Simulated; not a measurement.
## Cu_i (void) in SiC (P6_3mc), charge 0

How does the lattice of SiC (P6_3mc) respond to Cu_i (void) at charge 0, and which states lie at the filling edge? The model is a cell of 108 host atoms with 1 Cu put in.

Calculated with an electronic-structure code; plane-wave PAW DFT, r2SCAN; relaxation and single points of a defect supercell.

**1. Set-up**

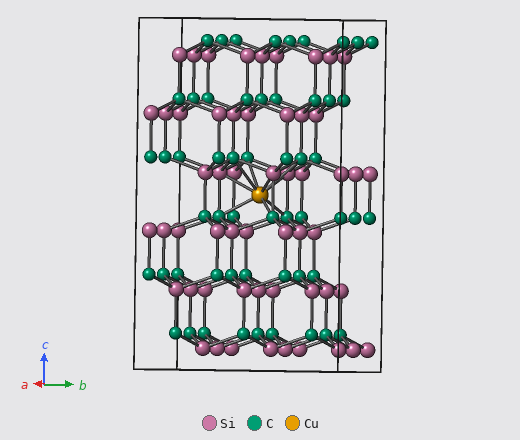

The cell as given, slightly off an axis (silicon pink, carbon teal, copper orange).

The cell holds 109 atoms: 54 Si, 54 C and 1 Cu. Its edges and angles: a = 9.236 Å, b = 9.236 Å, c = 15.108 Å, α = 90.0°, β = 90.0°, γ = 120.0°. It derives from SiC (space group P6_3mc). Nearest the centre at fractional (0.111, 0.222, 0.437): Cu109 at 0.00 Å, Si5 at 2.01 Å, Si53 at 2.01 Å, Si17 at 2.01 Å, C8 at 2.01 Å, C56 at 2.01 Å, C20 at 2.01 Å, Si74 at 2.37 Å.

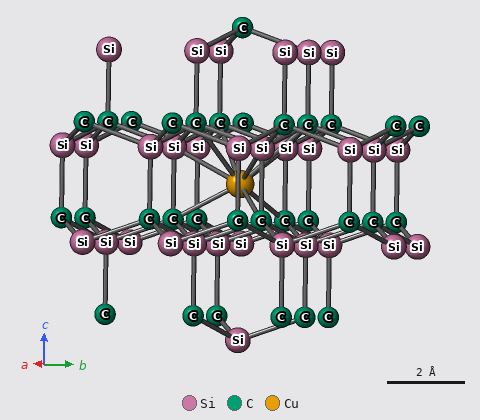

The atoms within 5 Å of the centre.

Screening for the image-charge correction: ε∞ = (7.09, 7.09, 7.35), ε0 = (10.43, 10.43, 10.95), computed on the host (DFPT, PBEsol, on the r2SCAN cell), and a cell off the functional's own equilibrium shifts the ionic part.

The cell's shortest repeat is 9.2 Å.

Spin is on, and the cell's moment is fixed at 1 μB.

**2. Geometry, r2SCAN**

Random displacements of about 0.05 Å break the site symmetry at the start, so that the relaxation can reach a distorted minimum if there is one. Forces are taken at one point at (¼, ¼, ¼). The electron count is odd, so at least one spin is unpaired; this run locks the moment at 1 μB.

The input, q0_M1.relax/input.yaml:

```yaml
crystal:
  lattice:
    - [9.23599493, 0.0, 0.0]
    - [-4.61799746, 7.99860624, 0.0]
    - [0.0, 0.0, 15.1078644]
  atoms:
    - { symbol: Si, position: [0.11111111, 0.22222222, 0.8329854] }
    - { symbol: Si, position: [0.22222222, 0.11111111, 0.3329854] }
    - { symbol: Si, position: [0.22222222, 0.11111111, 0.66650102] }
    - { symbol: Si, position: [0.11111111, 0.22222222, 0.16650102] }
    - { symbol: Si, position: [0.0, 0.0, 0.49972248] }
[... 2 atom lines left out ...]
    - { symbol: C, position: [0.0, 0.0, 0.37436694] }
    - { symbol: C, position: [0.11111111, 0.22222222, 0.70799668] }
    - { symbol: C, position: [0.22222222, 0.11111111, 0.20799668] }
    - { symbol: C, position: [0.22222222, 0.11111111, 0.54152848] }
[... 2 atom lines left out ...]
    - { symbol: Si, position: [0.22222222, 0.44444444, 0.3329854] }
    - { symbol: Si, position: [0.22222222, 0.44444444, 0.66650102] }
[... 1 atom line left out ...]
    - { symbol: Si, position: [0.0, 0.33333333, 0.49972248] }
[... 2 atom lines left out ...]
    - { symbol: C, position: [0.0, 0.33333333, 0.37436694] }
[... 1 atom line left out ...]
    - { symbol: C, position: [0.22222222, 0.44444444, 0.20799668] }
    - { symbol: C, position: [0.22222222, 0.44444444, 0.54152848] }
[... 2 atom lines left out ...]
    - { symbol: Si, position: [0.22222222, 0.77777778, 0.3329854] }
[... 2 atom lines left out ...]
    - { symbol: Si, position: [0.0, 0.66666667, 0.49972248] }
[... 2 atom lines left out ...]
    - { symbol: C, position: [0.0, 0.66666667, 0.37436694] }
[... 2 atom lines left out ...]
    - { symbol: C, position: [0.22222222, 0.77777778, 0.54152848] }
[... 2 atom lines left out ...]
    - { symbol: Si, position: [0.55555556, 0.11111111, 0.3329854] }
[... 2 atom lines left out ...]
    - { symbol: Si, position: [0.33333333, 0.0, 0.49972248] }
[... 2 atom lines left out ...]
    - { symbol: C, position: [0.33333333, 0.0, 0.37436694] }
[... 2 atom lines left out ...]
    - { symbol: C, position: [0.55555556, 0.11111111, 0.54152848] }
[... 2 atom lines left out ...]
    - { symbol: Si, position: [0.55555556, 0.44444444, 0.3329854] }
[... 2 atom lines left out ...]
    - { symbol: Si, position: [0.33333333, 0.33333333, 0.49972248] }
[... 2 atom lines left out ...]
    - { symbol: C, position: [0.33333333, 0.33333333, 0.37436694] }
[... 2 atom lines left out ...]
    - { symbol: C, position: [0.55555556, 0.44444444, 0.54152848] }
[... 2 atom lines left out ...]
    - { symbol: Si, position: [0.55555556, 0.77777778, 0.3329854] }
[... 2 atom lines left out ...]
    - { symbol: Si, position: [0.33333333, 0.66666667, 0.49972248] }
[... 2 atom lines left out ...]
    - { symbol: C, position: [0.33333333, 0.66666667, 0.37436694] }
[... 2 atom lines left out ...]
    - { symbol: C, position: [0.55555556, 0.77777778, 0.54152848] }
[... 2 atom lines left out ...]
    - { symbol: Si, position: [0.88888889, 0.11111111, 0.3329854] }
    - { symbol: Si, position: [0.88888889, 0.11111111, 0.66650102] }
[... 1 atom line left out ...]
    - { symbol: Si, position: [0.66666667, 0.0, 0.49972248] }
[... 2 atom lines left out ...]
    - { symbol: C, position: [0.66666667, 0.0, 0.37436694] }
[... 1 atom line left out ...]
    - { symbol: C, position: [0.88888889, 0.11111111, 0.20799668] }
    - { symbol: C, position: [0.88888889, 0.11111111, 0.54152848] }
[... 2 atom lines left out ...]
    - { symbol: Si, position: [0.88888889, 0.44444444, 0.3329854] }
[... 2 atom lines left out ...]
    - { symbol: Si, position: [0.66666667, 0.33333333, 0.49972248] }
[... 2 atom lines left out ...]
    - { symbol: C, position: [0.66666667, 0.33333333, 0.37436694] }
[... 2 atom lines left out ...]
    - { symbol: C, position: [0.88888889, 0.44444444, 0.54152848] }
[... 2 atom lines left out ...]
    - { symbol: Si, position: [0.88888889, 0.77777778, 0.3329854] }
[... 2 atom lines left out ...]
    - { symbol: Si, position: [0.66666667, 0.66666667, 0.49972248] }
[... 2 atom lines left out ...]
    - { symbol: C, position: [0.66666667, 0.66666667, 0.37436694] }
[... 2 atom lines left out ...]
    - { symbol: C, position: [0.88888889, 0.77777778, 0.54152848] }
[... 1 atom line left out ...]
    - { symbol: Cu, position: [0.111111, 0.222222, 0.437048] }
  host:
    repeats: [3, 3, 1]
    atoms:
      - { symbol: Si, position: [0.33333333, 0.66666667, 0.8329854] }
      - { symbol: Si, position: [0.66666667, 0.33333333, 0.3329854] }
      # ... 10 more atoms of the perfect host
basis:
  ecutwfc: 500
  xc_grid: 2
hamiltonian:
  xc: r2scan
  pseudopotentials: { kind: paw, paw: { folder: soft_1 } }
kpoints:
  mp_grid: { grid: [1, 1, 1], shift: [0.25, 0.25, 0.25] }
magnetization:
  spin_polarized: true
  initial_magnetization: 1
  spin_locking: { lock_magnetization: hard }
scf:
  occupations: { method: fixed }
  max_iter: 60
output:
  forces: true
  charged_corrections:
    epsilon: [7.09, 7.09, 7.35]
    static_epsilon: [10.43, 10.43, 10.95]
    defect_position: [0.111111, 0.222222, 0.437048]
relax:
  f_tol: 0.02
  max_steps: 80
  random_displacement: { amplitude: 0.05, seed: 645 }
checkpoint:
  write: "../q0_M1.relax.run"
  compress: false
  write_wavefunctions: true
  write_every: 100000
```

The run is started by

```console
$ dft run input.yaml --threads 4 --pin off --max-ram 15073MiB --backend cpu --events-out ev --progress --plain --runs-dir out
```

Numbers of over 12 decimals in the logs are rounded to 6 here.

Log:

```text
[... repeated set-up lines and file paths are left out, and long positions are rounded to six places ...]
Warning: This run holds its total moment fixed (magnetization.spin_locking.lock_magnetization: hard) and mixes its density by anderson or broyden (scf.mixing.algorithm, typed or taken by auto). [...]
Engine: dft, aarch64-unknown-linux-gnu
Pseudopotentials: kind: paw
Pseudopotential: Si, paw, valence charge 4, recommended cutoff 500 eV (meta_gga), soft_1/Si.paw
Pseudopotential: C, paw, valence charge 4, recommended cutoff 500 eV (meta_gga), soft_1/C.paw
Pseudopotential: Cu, paw, valence charge 19, recommended cutoff 500 eV (meta_gga), soft_1/Cu.paw
Functional definition: r2SCAN
  parameter k0 = 0.174
  parameter k1 = 0.065
  parameter a1 = 4.9479
  exchange = r2scan_x(k0 = k0, k1 = k1, a1 = a1)
  correlation = r2scan_c
Crystal: 109 atoms, lattice volume = 1116.095 Å³
Basis set: ecut = 500 eV, 28399 PW (Γ), exchange–correlation on 144×144×240 points (8 copies of the dense FFT grid, shifted against one another)
Bands: 335, of which v1, the nominal top of the filled ones, is band 226 counted from 1 (225 counted from 0)
Symmetry: 1 space group operations
k-points: 1
Non-local potential: Si, projectors of the file, l = 0: 2, l = 1: 2, l = 2: 1
Non-local potential: C, projectors of the file, l = 0: 2, l = 1: 2, l = 2: 1
Non-local potential: Cu, projectors of the file, l = 0: 3, l = 1: 2, l = 2: 3, l = 3: 1
PAW form: soft (Blöchl's): semilocal exchange-correlation on the pseudo side does not see the compensation charge
PAW frozen core: Si, regenerated for the run's functional (the file was generated under x = pbe(κ = 0.804, μ = 0.219515), c = pbe(β = 0.066725))
PAW frozen core: C, regenerated for the run's functional (the file was generated under x = pbe(κ = 0.804, μ = 0.219515), c = pbe(β = 0.066725))
PAW frozen core: Cu, regenerated for the run's functional (the file was generated under x = pbe(κ = 0.804, μ = 0.219515), c = pbe(β = 0.066725))
PAW one-centre angular grid: Si, 302 points (default); XC on 160 Gauss nodes
PAW one-centre angular grid: C, 302 points (default); XC on 219 of its mesh's 2255 points in the sphere
PAW one-centre angular grid: Cu, 590 points (default); XC on 160 Gauss nodes
Initial density: superposition of atomic densities (chi_scale 0.1, normalization cell)
Starting moments: Σ|m| = 1 μB on 109 of 109 sites
Initial wavefunctions: pseudopotential atomic-orbital guess
Functional: x = r2scan, c = r2scan; τ floored in thin density (d = 2e-4 eV/Å³)
SCF iter   1: F=—  HF=-54829.345900 eV  |F-HF|=—  |Δ(HF+E_count)|=         —  Δρ=7.45e-2 (↑7.40e-2 ↓7.45e-2)  dr2=2.99e2  dr2_τ=7.55e0  dr2_m=6.50e-3  M=1.000 μB ∫|m|=1.001 μB  β_m=1.20  ethr=3.10e-3  ⟨swp⟩=5.0  Hψ=2280  notcnv=0  defer=210
preconditioner: auto → Resta (q_TF=auto, 2.346 Å⁻¹)  ε∞=3.9  [insulator: Δε(μ)=0.099 eV  Ē_g=13.666 eV  n_scr=244 (ndim 8)  ℏωp=23.4 eV  f_vac=0.000  ε∞_Penn≈3.9]
spin=Collinear: Resta preconditioning applied to the charge; magnetization (m = ρ↑ − ρ↓) channel mixes plain (no charge-response kernel on spin).
SCF iter   2: F=—  HF=-54771.968223 eV  |F-HF|=—  |Δ(HF+E_count)|=    5.74e1  Δρ=4.26e-2 (↑4.25e-2 ↓4.26e-2)  dr2=9.50e1  dr2_τ=3.92e-1  dr2_m=1.40e-3  M=1.000 μB ∫|m|=1.101 μB  β_m=1.20  ethr=3.10e-3  ⟨swp⟩=3.0  Hψ=1376  notcnv=0  defer=214  κ⁻¹=1.0e0(r=1)
SCF iter   3: F=—  HF=-54754.556931 eV  |F-HF|=—  |Δ(HF+E_count)|=    1.74e1  Δρ=1.99e-2 (↑1.99e-2 ↓1.99e-2)  dr2=1.47e1  dr2_τ=5.74e-2  dr2_m=1.42e-3  M=1.000 μB ∫|m|=1.186 μB  β_m=1.20  ethr=3.10e-3  ⟨swp⟩=3.0  Hψ=1151  notcnv=0  defer=214  κ⁻¹=2.5e-1(r=2)
SCF iter   4: F=—  HF=-54754.323544 eV  |F-HF|=—  |Δ(HF+E_count)|=   2.33e-1  Δρ=1.17e-2 (↑1.17e-2 ↓1.16e-2)  dr2=3.51e0  dr2_τ=2.14e-2  dr2_m=9.06e-4  M=1.000 μB ∫|m|=1.179 μB  β_m=1.20  ethr=3.10e-3  ⟨swp⟩=2.0  Hψ=1141  notcnv=0  defer=213  κ⁻¹=1.4e-2(r=3)
SCF iter   5: F=—  HF=-54754.812534 eV  |F-HF|=—  |Δ(HF+E_count)|=   4.89e-1  Δρ=6.42e-3 (↑6.37e-3 ↓6.42e-3)  dr2=1.05e0  dr2_τ=5.53e-3  dr2_m=5.12e-4  M=1.000 μB ∫|m|=1.163 μB  β_m=1.20  ethr=7.79e-4  ⟨swp⟩=2.0  Hψ=464  notcnv=0  defer=215  κ⁻¹=3.9e-3(r=4)
SCF iter   6: F=—  HF=-54754.994814 eV  |F-HF|=—  |Δ(HF+E_count)|=   1.82e-1  Δρ=1.10e-3 (↑1.10e-3 ↓9.99e-4)  dr2=3.61e-2  dr2_τ=2.03e-4  dr2_m=1.07e-4  M=1.000 μB ∫|m|=1.154 μB  β_m=1.20  ethr=2.33e-4  ⟨swp⟩=3.0  Hψ=907  notcnv=0  defer=215  κ⁻¹=7.8e-5(r=5)
SCF iter   7: F=—  HF=-54754.994593 eV  |F-HF|=—  |Δ(HF+E_count)|=   2.21e-4  Δρ=5.91e-4 (↑5.51e-4 ↓5.91e-4)  dr2=8.80e-3  dr2_τ=9.23e-5  dr2_m=5.69e-5  M=1.000 μB ∫|m|=1.157 μB  β_m=1.20  ethr=8.00e-6  ⟨swp⟩=2.0  Hψ=723  notcnv=0  defer=215  κ⁻¹=3.8e-5(r=6)
SCF iter   8: F=—  HF=-54754.994997 eV  |F-HF|=—  |Δ(HF+E_count)|=   4.04e-4  Δρ=3.31e-4 (↑3.29e-4 ↓3.31e-4)  dr2=2.81e-3  dr2_τ=1.89e-5  dr2_m=6.51e-6  M=1.000 μB ∫|m|=1.156 μB  β_m=1.20  ethr=1.95e-6  ⟨swp⟩=2.0  Hψ=899  notcnv=0  defer=215  κ⁻¹=6.7e-6(r=7)
SCF iter   9: F=—  HF=-54754.996370 eV  |F-HF|=—  |Δ(HF+E_count)|=   1.37e-3  Δρ=1.80e-4 (↑1.80e-4 ↓1.31e-4)  dr2=6.01e-4  dr2_τ=3.64e-6  dr2_m=1.15e-5  M=1.000 μB ∫|m|=1.156 μB  β_m=1.20  ethr=6.24e-7  ⟨swp⟩=2.0  Hψ=907  notcnv=0  defer=215  κ⁻¹=1.1e-6(r=8)
[...]
relax step   3: F+E_penalty+E_count = -54760.95865859 eV  Δ(F+E_penalty+E_count) = -1.483e0 eV  max|allowed force component| = 6.908e-1 eV/Å  Δτ_max = 0.2000 Å  (9 SCF iters, dr2 threshold 1.00e-4 eV, accepted)
relax step   4: F+E_penalty+E_count = -54761.03300431 eV  Δ(F+E_penalty+E_count) = -7.435e-2 eV  max|allowed force component| = 3.028e-1 eV/Å  Δτ_max = 0.1050 Å  (8 SCF iters, dr2 threshold 4.39e-5 eV, accepted)
relax step   5: F+E_penalty+E_count = -54761.04193437 eV  Δ(F+E_penalty+E_count) = -8.930e-3 eV  max|allowed force component| = 2.571e-1 eV/Å  Δτ_max = 0.1085 Å  (9 SCF iters, dr2 threshold 8.43e-6 eV, accepted)
relax step   6: F+E_penalty+E_count = -54761.05171164 eV  Δ(F+E_penalty+E_count) = -9.777e-3 eV  max|allowed force component| = 2.457e-2 eV/Å  Δτ_max = 0.0228 Å  (7 SCF iters, dr2 threshold 1.27e-5 eV, accepted)
[...]
relax step   7: F+E_penalty+E_count = -54761.05185606 eV  Δ(F+E_penalty+E_count) = -1.444e-4 eV  max|allowed force component| = 9.610e-3 eV/Å  Δτ_max = 0.0013 Å  (7 SCF iters, accepted)
NSCF: frozen V_eff on 1 k-points
the band table was solved once a step of the walk had ended and its energy, with any forces and stress, was formed, with the checks that follow a solve (3449 applications of the Hamiltonian). They found nothing against the state; [...]
iter 1 solved again at ethr=7.64e-12 eV; its pass at ethr=3.10e-3 eV (dr2=3.44e-8 eV) is discarded
SCF iter   1: F=—  HF=-54761.051856 eV  |F-HF|=—  |Δ(HF+E_count)|=         —  Δρ=1.01e-6 (↑1.01e-6 ↓9.68e-7)  dr2=3.45e-8  dr2_τ=1.36e-10  dr2_m=5.21e-11  M=1.000 μB ∫|m|=1.180 μB  β_m=1.20  ethr=7.64e-12  ⟨swp⟩=1.0  Hψ=1864  notcnv=0
SCF iter   2: F=-54761.051856 eV  HF=-54761.051856 eV  |F-HF|=3.65e-9  |Δ(HF+E_count)|=   2.31e-9  Δρ=6.75e-7 (↑6.75e-7 ↓6.74e-7)  dr2=1.58e-8  dr2_τ=7.12e-11  dr2_m=2.14e-12  M=1.000 μB ∫|m|=1.180 μB  ethr=7.64e-12  ⟨swp⟩=3.0  Hψ=1248  notcnv=0
SCF 8 converged in 2 iterations: F = -54761.051856 eV  dr2 = 1.58e-8
NSCF: frozen V_eff on 1 k-points
the band table was solved once a step of the walk had ended and its energy, with any forces and stress, was formed, with the checks that follow a solve (2140 applications of the Hamiltonian). They found nothing against the state; [...]
SCF converged after 2 iterations
Stability not checked: this state was not tested for a lower state beside it, because the mixer in use, unlike msr1, does not test its closes by its own steps (another_mixer; see scf.mixing.algorithm and scf.lower_state_search)
Magnetization: 1.0000 μB (226.0000 up, 225.0000 down)
Absolute magnetization: 1.1876 μB (∫|ρ↑−ρ↓|, with the PAW one-centre terms)
Spin contamination: 0.0017 ħ² per cell (⟨S²⟩ above its minimum at these occupations)
Per-site moments (μB) at R_I (Å): [(0.00136068, 0.776144), (0.0020772, 0.758672), (0.00508179, 0.775787), [... 106 left out ...]
Free energy (F): -54761.051856 eV
Harris-Foulkes:  -54761.051856 eV  (|F-HF|=3.65e-9)
Internal energy: -54761.051856 eV  (E = F + TS)
E sigma→0 (E₀):  -54761.051856 eV
Fermi energy:    12.146064 (↑ 12.146064, ↓ 9.365981) eV
--- Per-component energies (eV) ---
  E_band       = 915.950329
  E_kinetic    = 7492.528219
  E_local      = -13393.432302  (includes V_loc(G=0)·N_el)
  E_nonlocal   = 3284.159401
  E_hartree    = 5496.127288
  E_xc         = -5548.316416
  E_vxc        = -6465.701502  (∫ρ·V_xc dr)
  E_paw        = -35309.751371  (= ΣΔE_a)
  E_vpaw       = -1296.852911  (= ΣTr[D̂ρ^β])
  E_aug_tail   = 0.001242  (compensation charges beyond the density's cutoff)
  E_vtau       = 302.993713  (kinetic-family band-sum trace: ∫τ·v_τ [+ j·A + Jᵃ·Aᵃ] dr)
  E_ewald      = -16776.601633
  E_core_change = -5.766284  (= ΣΔE_core)
  E_smearing   = -0.000000  (= −TS)
  E_closure    = 0.000000  (closes the sum)
  Σ components = -54761.051856   (vs F -54761.051856, Δ=0.00e0)
--- Forces (eV/Å), atoms counted from 1 ---
  atom   1  Si    -0.00137682     0.00107563    -0.00025052
  atom   2  Si     0.00345298    -0.00220419     0.00340410
  [... 2 atoms left out ...]
  atom   5  Si     0.00147572    -0.00179954     0.00192171
  [... 2 atoms left out ...]
  atom   8  C      0.00033750     0.00114740    -0.00140781
  [... 5 atoms left out ...]
  atom  14  Si     0.00149854     0.00521974     0.00287976
  [... 2 atoms left out ...]
  atom  17  Si    -0.00393813     0.00262517    -0.00310565
  [... 2 atoms left out ...]
  atom  20  C     -0.00957061     0.00547993     0.00184635
  [... 32 atoms left out ...]
  atom  53  Si     0.00190005    -0.00089433     0.00247418
  [... 2 atoms left out ...]
  atom  56  C      0.00039003    -0.00121931    -0.00170949
  [... 17 atoms left out ...]
  atom  74  Si    -0.00383594    -0.00461973     0.00259751
  [... 34 atoms left out ...]
  atom 109  Cu     0.00596991    -0.00552550     0.00075895
  max |Σ_I F_I| component: 3.08e-2 eV/Å
--- Band table (eV) ---
  k-point 0 ↑: bands = ["-107.2496", "-63.1390", "-63.1011", "-63.1001", [... 327 left out ...] "18.3015", "18.3465", "18.3819", "18.4027"]
  k-point 0 ↓: bands = ["-107.2703", "-63.1592", "-63.1186", "-63.1180", [... 327 left out ...] "18.3193", "18.3622", "18.4078", "18.4218"]
--- Relaxed structure (7 steps of the walk, 7 accepted, 0 SCFs on fresh bases) ---
  F+E_penalty+E_count = -54761.05185606 eV   max|allowed force component| = 9.610e-3 eV/Å
  atoms:
    - { symbol: Si, position: [0.111949, 0.221178, 0.832988] }
    - { symbol: Si, position: [0.227444, 0.106003, 0.327743] }
    [... 2 atoms left out ...]
    - { symbol: Si, position: [-0.004606, -0.006435, 0.503776] }
    [... 2 atoms left out ...]
    - { symbol: C, position: [-0.007935, -0.009478, 0.373289] }
    [... 5 atoms left out ...]
    - { symbol: Si, position: [0.228749, 0.458776, 0.328060] }
    [... 2 atoms left out ...]
    - { symbol: Si, position: [-0.003683, 0.336856, 0.504201] }
    [... 2 atoms left out ...]
    - { symbol: C, position: [-0.005792, 0.339211, 0.373462] }
    [... 32 atoms left out ...]
    - { symbol: Si, position: [0.339774, 0.337976, 0.503784] }
    [... 2 atoms left out ...]
    - { symbol: C, position: [0.343090, 0.341671, 0.373288] }
    [... 17 atoms left out ...]
    - { symbol: Si, position: [0.874788, 0.104798, 0.328048] }
    [... 34 atoms left out ...]
    - { symbol: Cu, position: [0.110849, 0.222767, 0.409268] }
```

The job ended after 9.5 min (4 threads of Arm Neoverse V1, shared host; peak memory 5.4 GiB).

The steps of the relaxation:

| step | energy less that of the first step (eV) | largest force component (eV/Å) |
| --- | --- | --- |
| 1 | 0.0000 | 5.6899 |
| 2 | -4.4795 | 2.2777 |
| 3 | -5.9622 | 0.6908 |
| 4 | -6.0365 | 0.3028 |
| 5 | -6.0455 | 0.2571 |
| 6 | -6.0552 | 0.0246 |
| 7 | -6.0554 | 0.0096 |

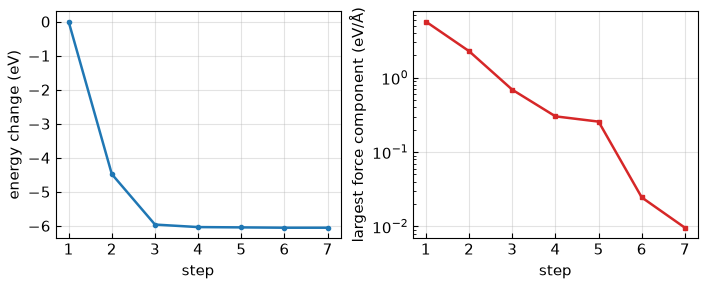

Energy and largest force along the relaxation.

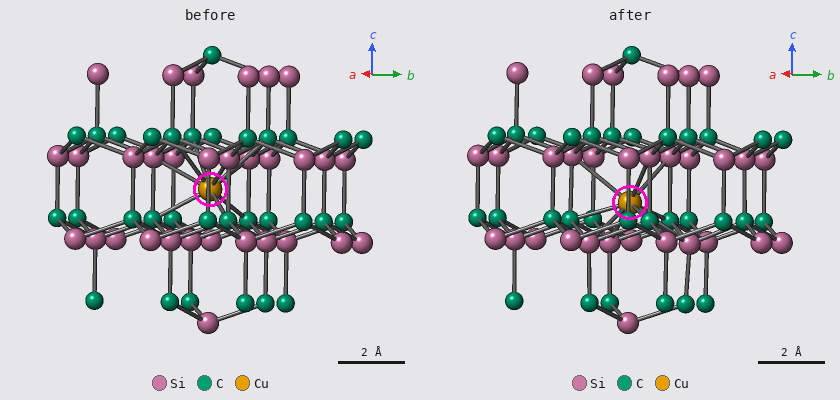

Before and after: the atoms that start within 5 Å of the centre. Cu109, which moves most, is ringed if it is among them.

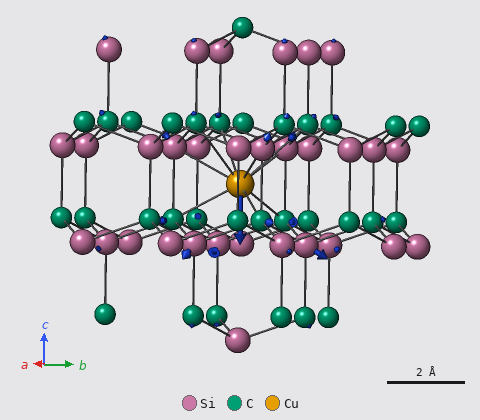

Displacements in the relaxation from the typed sites near the centre, exaggerated, the mean shift taken out; the longest in the cell stands for 0.42 Å.

The atoms that moved most (Å, from the sites as typed, ahead of the random displacement, the mean shift of all atoms taken out):

| atom | dx | dy | dz | length |
| --- | --- | --- | --- | --- |
| Cu109 | -0.005 | 0.005 | -0.416 | 0.416 |
| Si14 | -0.006 | 0.115 | -0.070 | 0.135 |
| Si74 | -0.101 | -0.050 | -0.070 | 0.133 |
| Si2 | 0.071 | -0.040 | -0.075 | 0.111 |
| C20 | -0.081 | 0.048 | -0.010 | 0.094 |
| Si17 | -0.051 | 0.029 | 0.072 | 0.092 |
| C56 | 0.051 | 0.067 | -0.012 | 0.085 |
| Si53 | 0.038 | 0.038 | 0.066 | 0.084 |

The largest force component ends at 0.0096 eV/Å, within the tolerance of 0.02 eV/Å. The energy fell by 6.06 eV, counted from the randomly displaced start.

Neighbours of Cu109 at the end:

| atom | distance (Å) |
| --- | --- |
| C56 | 1.936 |
| C8 | 1.936 |
| C20 | 1.941 |
| Si2 | 2.236 |
| Si14 | 2.251 |
| Si74 | 2.252 |
| Si53 | 2.322 |
| Si5 | 2.324 |
| Si17 | 2.324 |

(Continued in part 2 of 2.)

[Logs are printed without paths, hosts, clocks, repeated set-up lines and the standing remarks that a program may print on its own settings, such as how far it seeks lower states.]

[Hosts, paths, dates, database ids (printed as entryN), source tags and the programs' standing remarks are cut or masked in the printed files.]

[A defect's name tells the site on which it was built; relaxed atoms can leave that site.]

[For some hosts the program warned that the k-mesh of the response run may be too coarse for force constants and the static dielectric constant; such warnings are not shown here.]
